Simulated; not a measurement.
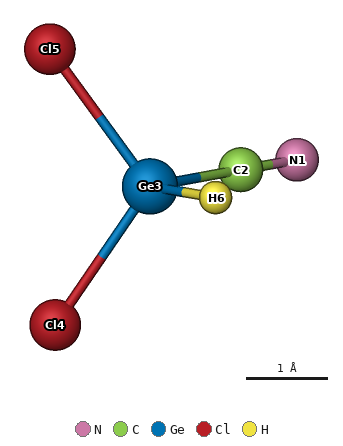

*The input geometry (ball-and-stick view, seen at a tilt; atoms are numbered from 1 in the order of the input). Sticks mark near contacts.*

# CHCl$_{2}$GeN: molecular dynamics

- system: CHCl$_{2}$GeN, SMILES N#[C][GeH]([Cl])[Cl]
- method: RKS revPBE-d3bjatm/6-31G*

The geometry comes from this level: PBE0-D4/def2-TZVP. Figures and captions count atoms from 1; the log counts them from 0 in places.

The input
```yaml
crystal:
  periodic: [false, false, false]
  atoms:
    - {symbol: N, position_ang: [1.874817, -1.428521, 0.964249]}
    - {symbol: C, position_ang: [1.020892, -0.773798, 0.555959]}
    - {symbol: Ge, position_ang: [-0.408287, 0.330103, -0.082364]}
    - {symbol: Cl, position_ang: [-1.805713, -0.950888, -1.035121]}
    - {symbol: Cl, position_ang: [0.424416, 1.663350, -1.507331]}
    - {symbol: H, position_ang: [-1.064124, 1.095655, 1.058508]}
basis:
  gaussian: {orbitals: "6-31G*"}
hamiltonian: {xc: {name: revPBE}, dispersion: d3bjatm}
md: {timestep: 0.5 fs, n_steps: 20, ensemble: nvt_langevin, temperature: 300, initial_velocities: maxwell_boltzmann, friction: 0.01, seed: 921}
```

Machine: 4 threads of AMD EPYC, 15 GiB of memory available, shared host.

Command:
```bash
dft run in.yaml --threads 4 --pin off --events-out ev --progress --plain --max-ram 10444MiB
```

Output
```
Functional definition: revPBE
  name "revPBE"
  cite "Zhang & Yang, Phys. Rev. Lett. 80, 890 (1998) doi:10.1103/PhysRevLett.80.890"
  cite "Perdew, Burke & Ernzerhof, Phys. Rev. Lett. 77, 3865 (1996) doi:10.1103/PhysRevLett.77.3865"
  parameter kappa = 1.245
  parameter beta = 0.06672455060314922
  exchange = pbe_x(kappa = kappa, mu = beta*pi^2/3)
  correlation = pbe_c(beta = beta)
1192 factors; their error is unknown
mean field evaluation 1: about -84085.4865 eV, gradient 4.7e1 eV
mean field evaluation 2: about -84047.4344 eV, gradient 1.3e2 eV
mean field evaluation 4: about -84089.5436 eV, gradient 1.8e1 eV
mean field evaluation 8: about -84090.1719 eV, gradient 8.3e-2 eV
mean field evaluation 16: about -84090.1343 eV, gradient 2.3e-5 eV
mean field -84090.13427283 eV, -3090.2554361865 hartree, gradient 2.3e-5 eV, S^2 0.000000; 0 other end points of the search recorded, 0 dependent functions left out
the calculation of the forces begins
reference -84090.13431466 eV, -3090.2554377237 hartree; 40, 40 occupied and 65, 65 virtual orbitals, 1192 factors
md step     0: t =     0.00 fs  T =   250.0 K  F+E_penalty+E_count = -84090.55375582 eV  E_kin = 0.193890 eV  (27 SCF iters)
these checks for a lower state are left out or cut short: starts, cluster_reference, orbital_swaps, neighbouring_geometries, increment
1192 factors; their error is unknown
mean field -84090.12263995 eV, -3090.2550086859 hartree, gradient 1.2e-5 eV, S^2 0.000000; 0 other end points of the search recorded, 0 dependent functions left out
[... from here on the field's lines of each further geometry are left out, up to the last ...]
md step     1: t =     0.50 fs  T =   236.8 K  F+E_penalty+E_count = -84090.54199561 eV  E_kin = 0.183624 eV  (31 SCF iters)
md step     2: t =     1.00 fs  T =   241.4 K  F+E_penalty+E_count = -84090.53472045 eV  E_kin = 0.187242 eV  (31 SCF iters)
md step     3: t =     1.50 fs  T =   248.9 K  F+E_penalty+E_count = -84090.53481556 eV  E_kin = 0.193073 eV  (31 SCF iters)
md step     4: t =     2.00 fs  T =   267.3 K  F+E_penalty+E_count = -84090.54135416 eV  E_kin = 0.207317 eV  (31 SCF iters)
md step     5: t =     2.50 fs  T =   293.5 K  F+E_penalty+E_count = -84090.55195478 eV  E_kin = 0.227597 eV  (31 SCF iters)
md step     6: t =     3.00 fs  T =   296.7 K  F+E_penalty+E_count = -84090.56385218 eV  E_kin = 0.230091 eV  (31 SCF iters)
md step     7: t =     3.50 fs  T =   307.3 K  F+E_penalty+E_count = -84090.57500327 eV  E_kin = 0.238331 eV  (31 SCF iters)
md step     8: t =     4.00 fs  T =   342.2 K  F+E_penalty+E_count = -84090.58358849 eV  E_kin = 0.265408 eV  (31 SCF iters)
md step     9: t =     4.50 fs  T =   347.7 K  F+E_penalty+E_count = -84090.58726923 eV  E_kin = 0.269652 eV  (31 SCF iters)
md step    10: t =     5.00 fs  T =   335.1 K  F+E_penalty+E_count = -84090.58490584 eV  E_kin = 0.259916 eV  (31 SCF iters)
md step    11: t =     5.50 fs  T =   296.9 K  F+E_penalty+E_count = -84090.57664594 eV  E_kin = 0.230284 eV  (32 SCF iters)
md step    12: t =     6.00 fs  T =   273.9 K  F+E_penalty+E_count = -84090.56415173 eV  E_kin = 0.212444 eV  (32 SCF iters)
md step    13: t =     6.50 fs  T =   242.6 K  F+E_penalty+E_count = -84090.54916950 eV  E_kin = 0.188128 eV  (32 SCF iters)
md step    14: t =     7.00 fs  T =   210.5 K  F+E_penalty+E_count = -84090.53477037 eV  E_kin = 0.163231 eV  (32 SCF iters)
md step    15: t =     7.50 fs  T =   192.6 K  F+E_penalty+E_count = -84090.52319472 eV  E_kin = 0.149399 eV  (32 SCF iters)
md step    16: t =     8.00 fs  T =   201.6 K  F+E_penalty+E_count = -84090.51498966 eV  E_kin = 0.156349 eV  (32 SCF iters)
md step    17: t =     8.50 fs  T =   217.5 K  F+E_penalty+E_count = -84090.51178255 eV  E_kin = 0.168665 eV  (29 SCF iters)
md step    18: t =     9.00 fs  T =   208.8 K  F+E_penalty+E_count = -84090.51377250 eV  E_kin = 0.161918 eV  (32 SCF iters)
md step    19: t =     9.50 fs  T =   215.4 K  F+E_penalty+E_count = -84090.51976084 eV  E_kin = 0.167041 eV  (32 SCF iters)
the calculation of the forces begins
reference -84090.11378510 eV, -3090.2546832761 hartree; 40, 40 occupied and 65, 65 virtual orbitals, 1192 factors
1192 factors; their error is unknown
mean field evaluation 192: about -84090.1137 eV, gradient 3.3e-2 eV
mean field -84090.11374310 eV, -3090.2546817326 hartree, gradient 1.3e-5 eV, S^2 0.000000; 1 other end points of the search recorded, 0 dependent functions left out
the calculation of the forces begins
reference -84090.11378510 eV, -3090.2546832761 hartree; 40, 40 occupied and 65, 65 virtual orbitals, 1192 factors
md step    20: t =    10.00 fs  T =   235.2 K  F+E_penalty+E_count = -84090.52924828 eV  E_kin = 0.182438 eV  (28 SCF iters)
```

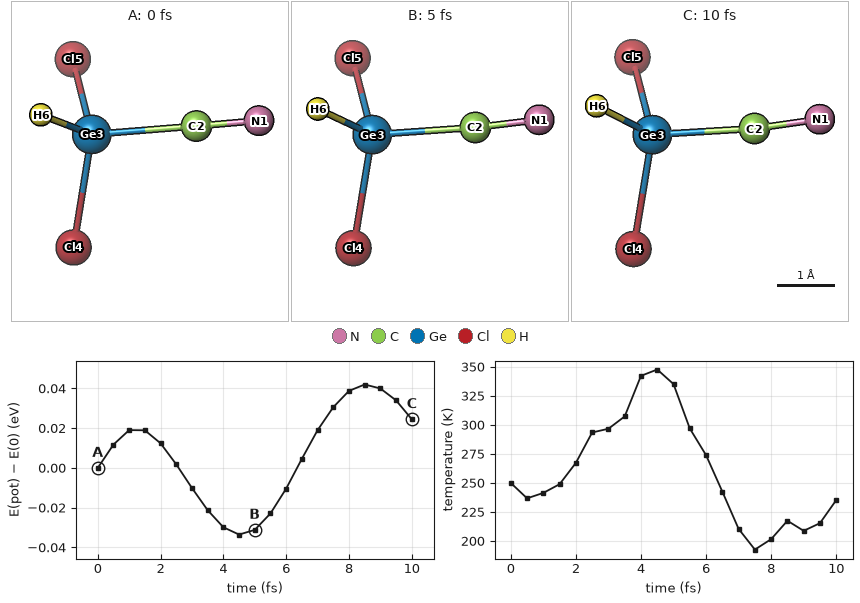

*Frames of the molecular dynamics (ball-and-stick, seen at a tilt) above the curves, on which the letters mark them.*

The trajectory kept here has 21 frames over 10 fs. The temperature starts at 250 K, ranges from 193 to 348 K and averages 239 K over the second half. The potential energy ends 0.025 eV above its first value. After an unweighted best fit of the last frame on the first, the root-mean-square displacement is 0.07 Å, and H6 has moved furthest (0.11 Å).

```
Total energy: -84090.52929028 eV, -3090.2699528098 hartree
Atom 0 at     1.907158    -1.365890     1.005462 Å, force    -1.989664     1.198244    -0.857300 eV/Å
Atom 1 at     0.965528    -0.751508     0.581914 Å, force     2.839617    -1.741888     1.281050 eV/Å
Atom 2 at    -0.411088     0.324253    -0.081675 Å, force    -0.660569     1.090599    -0.209897 eV/Å
Atom 3 at    -1.798100    -0.998827    -1.046321 Å, force    -0.233012    -0.102691    -0.065635 eV/Å
Atom 4 at     0.436781     1.696149    -1.528126 Å, force     0.096439    -0.071148    -0.141669 eV/Å
Atom 5 at    -1.044259     1.278542     0.967968 Å, force    -0.052810    -0.373116    -0.006550 eV/Å
Dipole moment:    -0.380653     0.269115     0.166617 e Å
```

Trajectory as extended XYZ (Å, eV, eV/Å), 15 of the 21 frames kept, from step=0 to step=20
```
6
Properties=species:S:1:pos:R:3:forces:R:3 step=0 time_fs=0.0 energy=-84090.55376 temperature=250.0
N     1.8748   -1.4285    0.9642    2.4087  -1.8484   1.1429
C     1.0209   -0.7738    0.5560   -2.2409   1.7225  -1.0473
Ge   -0.4083    0.3301   -0.0824    0.1998  -0.0896   0.4481
Cl   -1.8057   -0.9509   -1.0351   -0.4897  -0.4206  -0.3025
Cl    0.4244    1.6634   -1.5073    0.2699   0.4698  -0.4633
H    -1.0641    1.0957    1.0585   -0.1478   0.1662   0.2221
6
Properties=species:S:1:pos:R:3:forces:R:3 step=1 time_fs=0.5 energy=-84090.54200 temperature=236.8
N     1.8738   -1.4231    0.9654    2.8115  -2.1448   1.3350
C     1.0204   -0.7741    0.5580   -2.6495   2.0268  -1.2424
Ge   -0.4085    0.3293   -0.0824    0.2042  -0.0442   0.4462
Cl   -1.8052   -0.9528   -1.0353   -0.4852  -0.4125  -0.2938
Cl    0.4248    1.6646   -1.5082    0.2604   0.4405  -0.4461
H    -1.0608    1.1058    1.0557   -0.1414   0.1342   0.2010
6
Properties=species:S:1:pos:R:3:forces:R:3 step=3 time_fs=1.5 energy=-84090.53482 temperature=248.9
N     1.8740   -1.4133    0.9691    3.1016  -2.3355   1.4722
C     1.0173   -0.7735    0.5617   -2.9129   2.2064  -1.3669
Ge   -0.4086    0.3279   -0.0823    0.1500   0.0802   0.4378
Cl   -1.8043   -0.9569   -1.0360   -0.4670  -0.3883  -0.2710
Cl    0.4256    1.6671   -1.5102    0.2438   0.3833  -0.4142
H    -1.0563    1.1281    1.0492   -0.1154   0.0540   0.1420
6
Properties=species:S:1:pos:R:3:forces:R:3 step=4 time_fs=2.0 energy=-84090.54135 temperature=267.3
N     1.8750   -1.4091    0.9715    2.9725  -2.2253   1.4099
C     1.0148   -0.7724    0.5632   -2.7526   2.0775  -1.2899
Ge   -0.4086    0.3273   -0.0824    0.0840   0.1791   0.4578
Cl   -1.8039   -0.9592   -1.0365   -0.4569  -0.3750  -0.2593
Cl    0.4260    1.6685   -1.5115    0.2350   0.3546  -0.3974
H    -1.0560    1.1406    1.0475   -0.0821  -0.0109   0.0788
6
Properties=species:S:1:pos:R:3:forces:R:3 step=6 time_fs=3.0 energy=-84090.56385 temperature=296.7
N     1.8788   -1.4020    0.9770    2.3022  -1.7095   1.0917
C     1.0079   -0.7697    0.5655   -1.9950   1.5076  -0.9290
Ge   -0.4088    0.3261   -0.0826   -0.0829   0.4082   0.4991
Cl   -1.8031   -0.9639   -1.0376   -0.4364  -0.3467  -0.2362
Cl    0.4269    1.6714   -1.5139    0.2177   0.2973  -0.3646
H    -1.0568    1.1672    1.0444   -0.0056  -0.1569  -0.0610
6
Properties=species:S:1:pos:R:3:forces:R:3 step=7 time_fs=3.5 energy=-84090.57500 temperature=307.3
N     1.8815   -1.3989    0.9797    1.8180  -1.3512   0.8631
C     1.0038   -0.7682    0.5662   -1.4545   1.1134  -0.6740
Ge   -0.4089    0.3256   -0.0827   -0.1709   0.5252   0.5039
Cl   -1.8027   -0.9663   -1.0380   -0.4268  -0.3323  -0.2254
Cl    0.4274    1.6730   -1.5152    0.2082   0.2680  -0.3473
H    -1.0568    1.1798    1.0426    0.0260  -0.2231  -0.1203
6
Properties=species:S:1:pos:R:3:forces:R:3 step=9 time_fs=4.5 energy=-84090.58727 temperature=347.7
N     1.8870   -1.3940    0.9857    0.6423  -0.5097   0.3121
C     0.9942   -0.7645    0.5670   -0.1408   0.1801  -0.0559
Ge   -0.4092    0.3246   -0.0827   -0.3501   0.7621   0.4609
Cl   -1.8021   -0.9715   -1.0384   -0.4083  -0.3031  -0.2050
Cl    0.4287    1.6764   -1.5180    0.1869   0.2052  -0.3099
H    -1.0561    1.2050    1.0358    0.0699  -0.3346  -0.2022
6
Properties=species:S:1:pos:R:3:forces:R:3 step=10 time_fs=5.0 energy=-84090.58491 temperature=335.1
N     1.8897   -1.3918    0.9889    0.0290  -0.0829   0.0266
C     0.9890   -0.7626    0.5673    0.5488  -0.2981   0.2661
Ge   -0.4093    0.3242   -0.0826   -0.4396   0.8782   0.4242
Cl   -1.8019   -0.9739   -1.0385   -0.3987  -0.2875  -0.1944
Cl    0.4294    1.6783   -1.5195    0.1755   0.1728  -0.2896
H    -1.0550    1.2170    1.0322    0.0850  -0.3826  -0.2329
6
Properties=species:S:1:pos:R:3:forces:R:3 step=11 time_fs=5.5 energy=-84090.57665 temperature=296.9
N     1.8924   -1.3897    0.9920   -0.5471   0.3110  -0.2400
C     0.9839   -0.7606    0.5678    1.2016  -0.7448   0.5684
Ge   -0.4095    0.3239   -0.0824   -0.5269   0.9856   0.3844
Cl   -1.8018   -0.9762   -1.0387   -0.3878  -0.2707  -0.1833
Cl    0.4301    1.6801   -1.5207    0.1646   0.1430  -0.2710
H    -1.0535    1.2277    1.0291    0.0956  -0.4241  -0.2586
6
Properties=species:S:1:pos:R:3:forces:R:3 step=13 time_fs=6.5 energy=-84090.54917 temperature=242.6
N     1.8976   -1.3857    0.9966   -1.5195   0.9604  -0.6826
C     0.9750   -0.7564    0.5693    2.3099  -1.4886   1.0750
Ge   -0.4098    0.3237   -0.0821   -0.6768   1.1480   0.2823
Cl   -1.8013   -0.9811   -1.0397   -0.3605  -0.2350  -0.1592
Cl    0.4315    1.6836   -1.5226    0.1479   0.0924  -0.2419
H    -1.0513    1.2459    1.0201    0.0991  -0.4772  -0.2736
6
Properties=species:S:1:pos:R:3:forces:R:3 step=14 time_fs=7.0 energy=-84090.53477 temperature=210.5
N     1.9001   -1.3834    0.9984   -1.8636   1.1813  -0.8349
C     0.9715   -0.7548    0.5704    2.7019  -1.7414   1.2503
Ge   -0.4099    0.3237   -0.0820   -0.7332   1.2035   0.2343
Cl   -1.8010   -0.9835   -1.0405   -0.3448  -0.2161  -0.1461
Cl    0.4321    1.6852   -1.5235    0.1410   0.0700  -0.2290
H    -1.0507    1.2539    1.0154    0.0986  -0.4973  -0.2745
6
Properties=species:S:1:pos:R:3:forces:R:3 step=16 time_fs=8.0 energy=-84090.51499 temperature=201.6
N     1.9042   -1.3783    1.0012   -2.2681   1.4266  -1.0070
C     0.9669   -0.7526    0.5731    3.1595  -2.0185   1.4490
Ge   -0.4104    0.3240   -0.0818   -0.7808   1.2576   0.1191
Cl   -1.8002   -0.9881   -1.0421   -0.3142  -0.1811  -0.1212
Cl    0.4334    1.6885   -1.5255    0.1261   0.0228  -0.2006
H    -1.0486    1.2675    1.0031    0.0775  -0.5074  -0.2394
6
Properties=species:S:1:pos:R:3:forces:R:3 step=17 time_fs=8.5 energy=-84090.51178 temperature=217.5
N     1.9058   -1.3753    1.0025   -2.3365   1.4578  -1.0309
C     0.9654   -0.7520    0.5750    3.2365  -2.0514   1.4775
Ge   -0.4106    0.3241   -0.0818   -0.7771   1.2493   0.0466
Cl   -1.7997   -0.9906   -1.0430   -0.2967  -0.1629  -0.1084
Cl    0.4341    1.6904   -1.5263    0.1188  -0.0011  -0.1861
H    -1.0476    1.2722    0.9952    0.0550  -0.4917  -0.1987
6
Properties=species:S:1:pos:R:3:forces:R:3 step=19 time_fs=9.5 energy=-84090.51976 temperature=215.4
N     1.9072   -1.3691    1.0046   -2.1964   1.3421  -0.9551
C     0.9648   -0.7514    0.5794    3.0743  -1.9108   1.3920
Ge   -0.4110    0.3242   -0.0817   -0.7122   1.1615  -0.1225
Cl   -1.7986   -0.9959   -1.0453   -0.2561  -0.1236  -0.0803
Cl    0.4359    1.6942   -1.5276    0.1042  -0.0481  -0.1571
H    -1.0449    1.2778    0.9771   -0.0137  -0.4211  -0.0770
6
Properties=species:S:1:pos:R:3:forces:R:3 step=20 time_fs=10.0 energy=-84090.52925 temperature=235.2
N     1.9072   -1.3659    1.0055   -1.9897   1.1982  -0.8573
C     0.9655   -0.7515    0.5819    2.8396  -1.7419   1.2811
Ge   -0.4111    0.3243   -0.0817   -0.6606   1.0906  -0.2099
Cl   -1.7981   -0.9988   -1.0463   -0.2330  -0.1027  -0.0656
Cl    0.4368    1.6961   -1.5281    0.0964  -0.0711  -0.1417
H    -1.0443    1.2785    0.9680   -0.0528  -0.3731  -0.0066
```

Key numbers

```tsv
quantity	value
outcome	finished
mean temperature over the second half	239 K
trajectory	20 steps, 10 fs
ensemble	nvt_langevin
temperature in the input	300 K
time step	0.5 fs
potential energy (last step)	−84090.5293 eV
mean-field energy (last step)	−84090.1138 eV
dispersion energy (last step)	−0.4155 eV
SCF solution under orbital rotations (last step)	stable
largest force (length of the vector) (last step)	3.569 eV/Å
dipole moment (last step)	2.38 D
wall time	8.5 s (CPU time 31 s)
peak memory	0.18 GiB
```

Notes

So short a trajectory is not equilibrated. The logged temperature at the start can lie below the typed one, since it is counted over all degrees of freedom.
